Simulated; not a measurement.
# Thermal expansion of BeS

BeS (space group F4̄3m, No. 216), a = 4.796 Å. Computed with LDA phonons in the quasi-harmonic approximation.

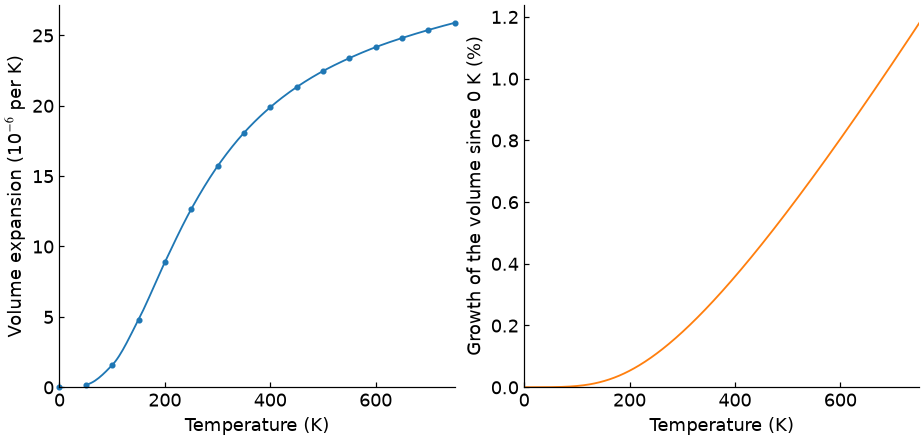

At 300 K the volume grows by 15.7 × 10⁻⁶ per kelvin, which is 5.2 × 10⁻⁶ for a length. From 0 to 750 K the volume grows by 1.18 % in all. These are quasi-harmonic values: phonons at several volumes, no other anharmonic effects.

Wall times in the study that this comes from, which may hold more runs than are used here (unnamed code, LDA, BeS, 2 atoms), all on 4 threads of Intel Xeon Platinum 8375C at 2.90GHz (Ice Lake), shared host:

| run | k-mesh | cutoff | q-mesh | runs | wall time |
| --- | --- | --- | --- | --- | --- |
| SCF | 6×6×6 | 420 eV | – | 1 | 0.22 s |
| cell relaxation | 8×8×8 | 420 eV | – | 2 | 0.51 to 1.2 s each |
| DFPT phonons and thermal expansion | 8×8×8 | 487.2 eV | 2×2×2 | 1 | 29 s |
